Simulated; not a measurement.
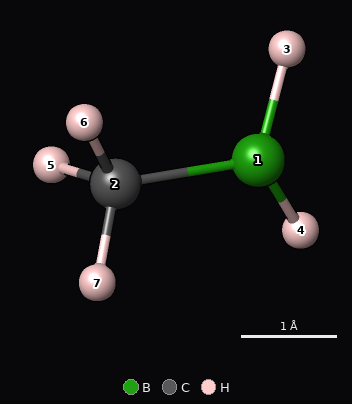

The input geometry (ball-and-stick view, seen at a tilt; atoms are numbered from 1 in the order of the input).

## Geometry relaxation of CH5B

System: CH5B.
Method: RKS PBE0-D4/def2-TZVP.

Figures and captions count atoms from 1; the log counts them from 0 in places.

**The program's output**
```
Functional definition: PBE0
  name "PBE0"
  cite "Adamo & Barone, J. Chem. Phys. 110, 6158 (1999) doi:10.1063/1.478522"
  cite "Perdew, Burke & Ernzerhof, Phys. Rev. Lett. 77, 3865 (1996) doi:10.1103/PhysRevLett.77.3865"
  parent pbe
  parameter a = 0.25
  parameter kappa = 0.804
  parameter beta = 0.06672455060314922
  exchange = (1 - a)*pbe_x(kappa = kappa, mu = beta*pi^2/3) + a*exact_x
  correlation = pbe_c(beta = beta)
569 factors; their error is unknown
mean field evaluation 1: about -1786.9159 eV, gradient 4.6e1 eV
mean field evaluation 2: about -1785.8602 eV, gradient 4.8e1 eV
mean field evaluation 4: about -1791.8677 eV, gradient 7.2e-1 eV
mean field evaluation 8: about -1791.8608 eV, gradient 2.7e-1 eV
mean field -1791.86096148 eV, -65.8496757674 hartree, gradient 4.8e-5 eV, S^2 0.000000; 0 other end points of the search recorded, 0 dependent functions left out
the calculation of the forces begins
reference -1791.86098904 eV, -65.8496767802 hartree; 8, 8 occupied and 84, 84 virtual orbitals, 569 factors
relax step   1: F+E_penalty+E_count = -1791.91114190 eV  Δ(F+E_penalty+E_count) = +0.000e0 eV  max|allowed force component| = 3.351e0 eV/Å  Δτ_max = 0.0000 Å  (24 SCF iters, accepted)
these checks for a lower state are left out or cut short: starts, cluster_reference, orbital_swaps, neighbouring_geometries, increment
569 factors; their error is unknown
mean field evaluation 16: about -1792.1618 eV, gradient 6.4e0 eV
mean field -1792.28364866 eV, -65.8652092347 hartree, gradient 1.2e-5 eV, S^2 0.000000; 0 other end points of the search recorded, 0 dependent functions left out
the calculation of the forces begins
reference -1792.28367598 eV, -65.8652102386 hartree; 8, 8 occupied and 84, 84 virtual orbitals, 569 factors
relax step   2: F+E_penalty+E_count = -1792.33367191 eV  Δ(F+E_penalty+E_count) = -4.225e-1 eV  max|allowed force component| = 6.419e-1 eV/Å  Δτ_max = 0.1994 Å  (26 SCF iters, accepted)
these checks for a lower state are left out or cut short: starts, cluster_reference, orbital_swaps, neighbouring_geometries, increment
569 factors; their error is unknown
mean field -1792.32179134 eV, -65.8666109522 hartree, gradient 1.3e-5 eV, S^2 0.000000; 0 other end points of the search recorded, 0 dependent functions left out
the calculation of the forces begins
reference -1792.32181844 eV, -65.8666119483 hartree; 8, 8 occupied and 84, 84 virtual orbitals, 569 factors
relax step   3: F+E_penalty+E_count = -1792.37196219 eV  Δ(F+E_penalty+E_count) = -3.829e-2 eV  max|allowed force component| = 1.644e-1 eV/Å  Δτ_max = 0.0482 Å  (28 SCF iters, accepted)
these checks for a lower state are left out or cut short: starts, cluster_reference, orbital_swaps, neighbouring_geometries, increment
569 factors; their error is unknown
mean field evaluation 32: about -1792.3236 eV, gradient 2.6e-1 eV
mean field -1792.32374263 eV, -65.8666826610 hartree, gradient 1.3e-5 eV, S^2 0.000000; 0 other end points of the search recorded, 0 dependent functions left out
the calculation of the forces begins
reference -1792.32376973 eV, -65.8666836567 hartree; 8, 8 occupied and 84, 84 virtual orbitals, 569 factors
relax step   4: F+E_penalty+E_count = -1792.37388257 eV  Δ(F+E_penalty+E_count) = -1.920e-3 eV  max|allowed force component| = 4.197e-2 eV/Å  Δτ_max = 0.0127 Å  (30 SCF iters, accepted)
these checks for a lower state are left out or cut short: starts, cluster_reference, orbital_swaps, neighbouring_geometries, increment
569 factors; their error is unknown
mean field -1792.32391806 eV, -65.8666891079 hartree, gradient 1.3e-5 eV, S^2 0.000000; 0 other end points of the search recorded, 0 dependent functions left out
the calculation of the forces begins
reference -1792.32394515 eV, -65.8666901036 hartree; 8, 8 occupied and 84, 84 virtual orbitals, 569 factors
relax step   5: F+E_penalty+E_count = -1792.37405199 eV  Δ(F+E_penalty+E_count) = -1.694e-4 eV  max|allowed force component| = 9.643e-3 eV/Å  Δτ_max = 0.0077 Å  (28 SCF iters, accepted)
these checks for a lower state are left out or cut short: starts, cluster_reference, orbital_swaps, neighbouring_geometries, increment
569 factors; their error is unknown
mean field -1792.32392876 eV, -65.8666895010 hartree, gradient 1.3e-5 eV, S^2 0.000000; 0 other end points of the search recorded, 0 dependent functions left out
the calculation of the forces begins
reference -1792.32395585 eV, -65.8666904968 hartree; 8, 8 occupied and 84, 84 virtual orbitals, 569 factors
relax step   6: F+E_penalty+E_count = -1792.37406165 eV  Δ(F+E_penalty+E_count) = -9.667e-6 eV  max|allowed force component| = 3.099e-3 eV/Å  Δτ_max = 0.0033 Å  (29 SCF iters, accepted)
569 factors; their error is unknown
mean field evaluation 64: about -1792.3239 eV, gradient 4.2e-4 eV
```

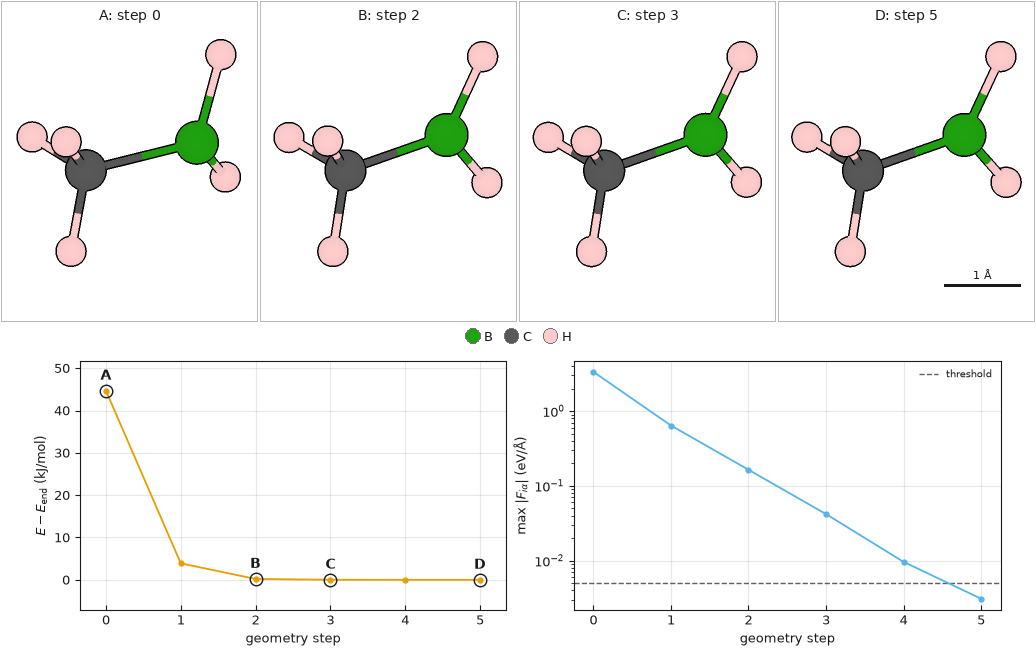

Frames of the relaxation (ball-and-stick view, seen at a tilt) above the curves, on which the letters mark them (the first geometry is step 0 here and step 1 in the log).

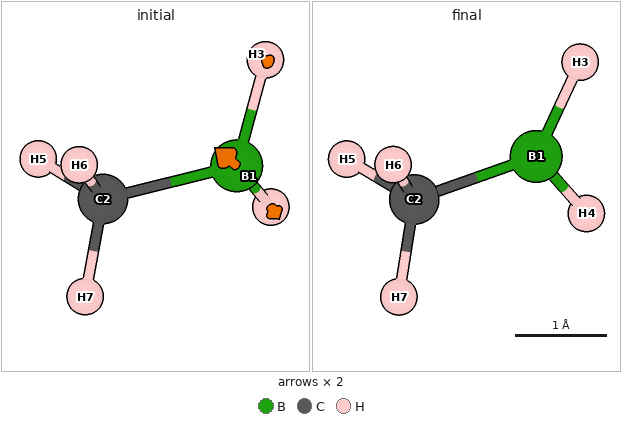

Before (left) and after (right) the relaxation, at one scale (ball-and-stick view, seen at a tilt). The orange arrows give the displacements, magnified 2 times. B1 moves most after the best rigid fit: 0.21 Å. Largest moves by element: B 0.21 Å, H 0.11 Å, C 0.01 Å. Distances before and after: B1–C2 1.591 → 1.548 Å, B1–H3 1.224 → 1.199 Å, C2–H5 1.095 → 1.105 Å, B1–H4 1.206 → 1.199 Å. Among the angles that change: B1–C2–H5 109.3° → 103.3°, C2–B1–H3 115.2° → 120.9°, H3–B1–H4 112.9° → 118.1°. The energy falls by 44.7 kJ/mol in 5 geometry steps. Largest force component: 3.4 eV/Å at the start, 0.0031 eV/Å at the end. (Atoms are counted from 1 in the order of the input.)

```
mean field -1792.32392876 eV, -65.8666895010 hartree, gradient 4.6e-5 eV, S^2 0.000000; 1 other end points of the search recorded, 0 dependent functions left out
the calculation of the forces begins
reference -1792.32395585 eV, -65.8666904967 hartree; 8, 8 occupied and 84, 84 virtual orbitals, 569 factors
Total energy: -1792.37408875 eV, -65.8685328468 hartree
Atom 0 at    -0.537618    -0.667173     0.842935 Å, force     0.000106    -0.000054    -0.000004 eV/Å
Atom 1 at    -1.112931     0.725908     1.196822 Å, force    -0.000094     0.000195     0.000074 eV/Å
Atom 2 at    -0.777261    -1.183079    -0.212213 Å, force    -0.000389     0.000132    -0.000052 eV/Å
Atom 3 at     0.104562    -1.289050     1.641576 Å, force     0.000242     0.000264     0.000123 eV/Å
Atom 4 at    -2.091022     0.489247     1.653682 Å, force     0.002880     0.002117    -0.001477 eV/Å
Atom 5 at    -1.332667     1.369058     0.342699 Å, force    -0.000042    -0.001440     0.003099 eV/Å
Atom 6 at    -0.557541     1.278240     1.957112 Å, force    -0.002703    -0.001213    -0.001763 eV/Å
Dipole moment:    -0.073010     0.123967     0.042139 e Å
```

**Trajectory as extended XYZ (Å, eV, eV/Å), 6 frames, from step=1 to step=6**
```
7
Properties=species:S:1:pos:R:3:forces:R:3 step=1 energy=-1791.91114
B    -0.3506   -0.6051    0.7739   -3.3505  -0.7915   0.9858
C    -1.1196    0.7225    1.1968    1.5267   0.4547  -0.5525
H    -0.8346   -1.2094   -0.1745    1.0244   0.4845  -0.2134
H     0.0098   -1.3378    1.6613    0.9730   0.3634  -0.2577
H    -2.0757    0.4554    1.6589    0.0073  -0.4240  -0.0311
H    -1.3557    1.3870    0.3570   -0.0490  -0.0702   0.0821
H    -0.5781    1.3105    1.9492   -0.1318  -0.0169  -0.0132
7
Properties=species:S:1:pos:R:3:forces:R:3 step=2 energy=-1792.33367
B    -0.5265   -0.6714    0.8404   -0.0832  -0.0524  -0.0645
C    -1.1109    0.7489    1.1972    0.4462  -0.5007  -0.2266
H    -0.7784   -1.2055   -0.2424    0.1649   0.3564   0.6419
H     0.0992   -1.3321    1.6666   -0.3156   0.4129  -0.4350
H    -2.0690    0.4680    1.6564   -0.2160   0.0281   0.0982
H    -1.3512    1.3952    0.3490    0.0092  -0.1127   0.0187
H    -0.5676    1.3200    1.9556   -0.0055  -0.1316  -0.0327
7
Properties=species:S:1:pos:R:3:forces:R:3 step=3 energy=-1792.37196
B    -0.5347   -0.6674    0.8425   -0.0405  -0.0816  -0.0337
C    -1.1117    0.7198    1.1952   -0.0691   0.1644   0.0505
H    -0.7763   -1.1671   -0.2234    0.0702  -0.0378   0.0859
H     0.0947   -1.2852    1.6564   -0.0002  -0.0318  -0.0814
H    -2.0880    0.4862    1.6621    0.0634   0.0009  -0.0315
H    -1.3369    1.3601    0.3395   -0.0006  -0.0035   0.0262
H    -0.5515    1.2766    1.9503   -0.0232  -0.0106  -0.0159
7
Properties=species:S:1:pos:R:3:forces:R:3 step=4 energy=-1792.37388
B    -0.5374   -0.6680    0.8424   -0.0126   0.0420   0.0008
C    -1.1121    0.7260    1.1954    0.0214  -0.0194  -0.0076
H    -0.7734   -1.1775   -0.2168    0.0129  -0.0192   0.0126
H     0.0961   -1.2895    1.6482    0.0023  -0.0163  -0.0159
H    -2.0856    0.4846    1.6582   -0.0190   0.0077   0.0083
H    -1.3375    1.3677    0.3423   -0.0042   0.0043  -0.0040
H    -0.5546    1.2799    1.9528   -0.0007   0.0010   0.0058
7
Properties=species:S:1:pos:R:3:forces:R:3 step=5 energy=-1792.37405
B    -0.5375   -0.6672    0.8426    0.0008  -0.0006  -0.0002
C    -1.1123    0.7258    1.1962   -0.0053   0.0096   0.0033
H    -0.7753   -1.1824   -0.2131   -0.0003  -0.0016  -0.0025
H     0.1017   -1.2899    1.6428    0.0025  -0.0013   0.0010
H    -2.0892    0.4884    1.6551   -0.0021  -0.0008   0.0004
H    -1.3347    1.3693    0.3431    0.0015  -0.0024  -0.0030
H    -0.5571    1.2792    1.9558    0.0027  -0.0029   0.0008
7
Properties=species:S:1:pos:R:3:forces:R:3 step=6 energy=-1792.37406
B    -0.5376   -0.6672    0.8429    0.0001  -0.0001   0.0000
C    -1.1129    0.7259    1.1968   -0.0001   0.0002   0.0001
H    -0.7773   -1.1831   -0.2122   -0.0004   0.0001  -0.0001
H     0.1046   -1.2891    1.6416    0.0002   0.0003   0.0001
H    -2.0910    0.4892    1.6537    0.0029   0.0021  -0.0015
H    -1.3327    1.3691    0.3427    0.0000  -0.0014   0.0031
H    -0.5575    1.2782    1.9571   -0.0027  -0.0012  -0.0018
```

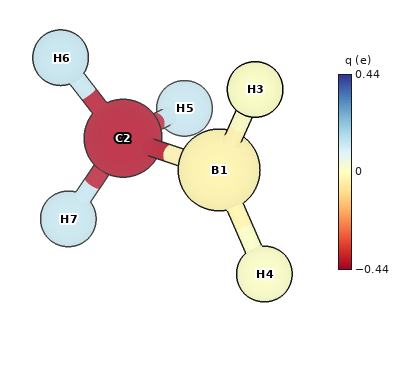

Mulliken charges, as the colour of each atom (ball-and-stick view, seen at a tilt; atoms are numbered from 1 in the order of the input; Mulliken charges depend strongly on the basis). By element: B −0.03, C −0.42 and H +0.01 to +0.15 e.

The run was set up as follows.

**The input**
```yaml
crystal:
  periodic: [false, false, false]
  atoms:
    - {symbol: B, position_ang: [-0.350608, -0.605102, 0.773918]}
    - {symbol: C, position_ang: [-1.119629, 0.722548, 1.196786]}
    - {symbol: H, position_ang: [-0.834640, -1.209371, -0.174539]}
    - {symbol: H, position_ang: [0.009848, -1.337761, 1.661321]}
    - {symbol: H, position_ang: [-2.075658, 0.455383, 1.658940]}
    - {symbol: H, position_ang: [-1.355697, 1.386963, 0.357028]}
    - {symbol: H, position_ang: [-0.578094, 1.310490, 1.949160]}
basis:
  gaussian: {orbitals: def2-TZVP}
hamiltonian: {xc: pbe0, dispersion: d4}
relax: {f_tol: 0.005, max_steps: 200}
```

Run as:
```bash
dft run in.yaml --threads 4 --pin off --events-out ev --progress --plain --max-ram 9574MiB
```

**Summary**

```tsv
quantity	value
outcome	converged
total energy	−1792.3741 eV
mean-field energy	−1792.3240 eV
dispersion energy	−0.0501 eV
SCF solution under orbital rotations	stable
largest force (length of the vector) at the end	0.004 eV/Å
dipole moment	0.72 D
hardware	4 threads of Arm Neoverse V1, 23 GiB of memory available, shared host
wall time	3.2 s (CPU time 11 s)
peak memory	0.53 GiB
```
